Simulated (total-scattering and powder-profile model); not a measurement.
# The size of a K₂HgCl₄ particle from small-angle scattering

A sphere 1.6 nm across, with 69 atoms, was cut from crystalline K₂HgCl₄, and its scattering of X-rays was summed over all pairs of atoms. It lies in vacuum.

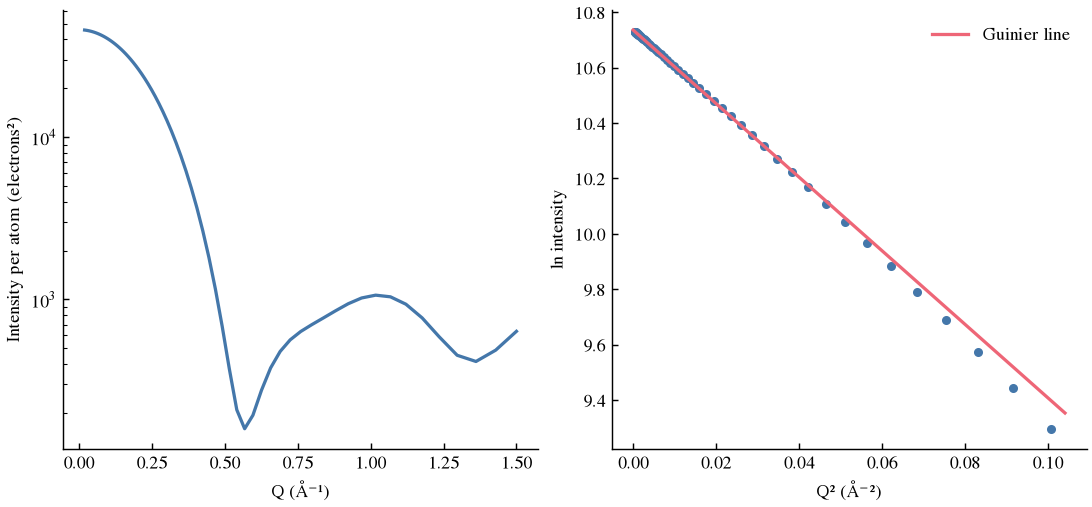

At small Q the intensity follows exp(−Q²R_g²/3). The slope of ln I against Q² is −13.3 Å², so R_g = √(3 × 13.3) = 6.3 Å; the atoms' positions give 6.2 Å. For a smooth sphere R_g = √(3/5) R, 6.2 Å for the radius of 8 Å. The first minimum, at 0.57 Å⁻¹, tells the size too: a sphere has it where QR = 4.49, so R = 7.9 Å. Whether K₂HgCl₄ takes this structure at room conditions isn't tested here.

Values given without a source come from calculations.

Measured cost of a run of the study that this comes from (pymatgen, X-ray powder pattern, K2HgCl4): 1.4 s on 1 thread of Arm Neoverse V2, shared host.
